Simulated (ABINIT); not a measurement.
# Bands of AlN along high-symmetry lines

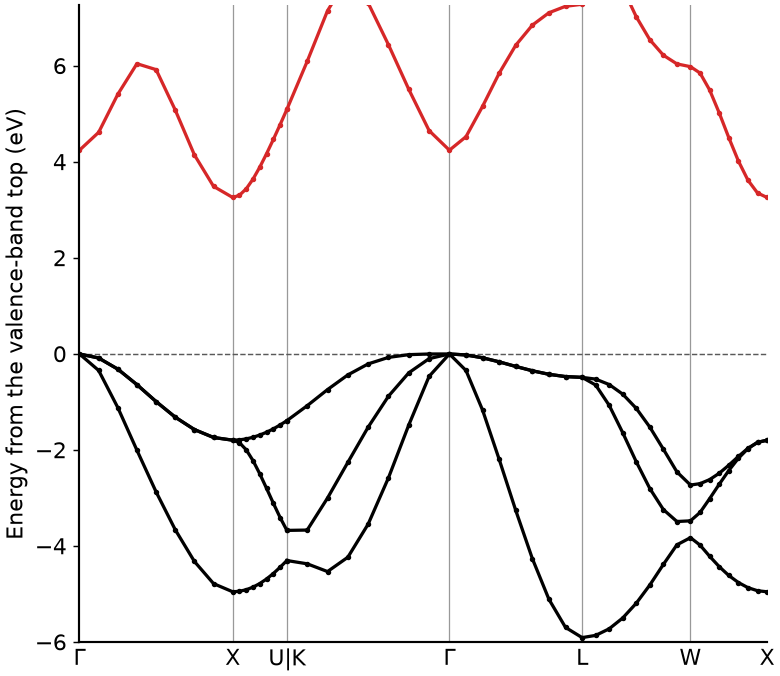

AlN in the cubic space group F4̄3m, with a = 4.368 Å. The bands below were taken from an LDA calculation by ABINIT (a plane-wave cutoff of 980 eV). Dots are the computed points. Zero is the top of the valence band.

On the lines shown, the highest filled state is at Γ, the lowest empty one at X. That makes an indirect gap of 3.26 eV. Vertical transitions start at 4.24 eV, at Γ. The top valence bands (3 of them) reach down to −5.9 eV. LDA as a rule gives too small a gap, so the measured one is probably larger. AlN normally takes another structure (P6₃mc).

| point | highest filled (eV) | lowest empty (eV) | difference (eV) |
| --- | --- | --- | --- |
| Γ | 0.00 | 4.24 | 4.24 |
| X | −1.80 | 3.26 | 5.05 |
| U | −1.39 | 5.09 | 6.48 |
| K | −1.39 | 5.09 | 6.48 |
| L | −0.49 | 7.28 | 7.77 |
| W | −2.73 | 5.98 | 8.71 |

Some of these levels lie outside the frame of the plot.

Measured cost of this study's runs, whether or not they are used above (ABINIT, LDA, AlN, 2 atoms, cutoff 36 Ha), all on 8 MPI ranks of Arm Neoverse V2, shared host:

| run | k-mesh | wall time |
| --- | --- | --- |
| SCF | 8×8×8 | 2.6 s |
| bands | – | 2.5 s |

Each time is that of one step. Some steps read the files of earlier runs, which need not all be listed here.
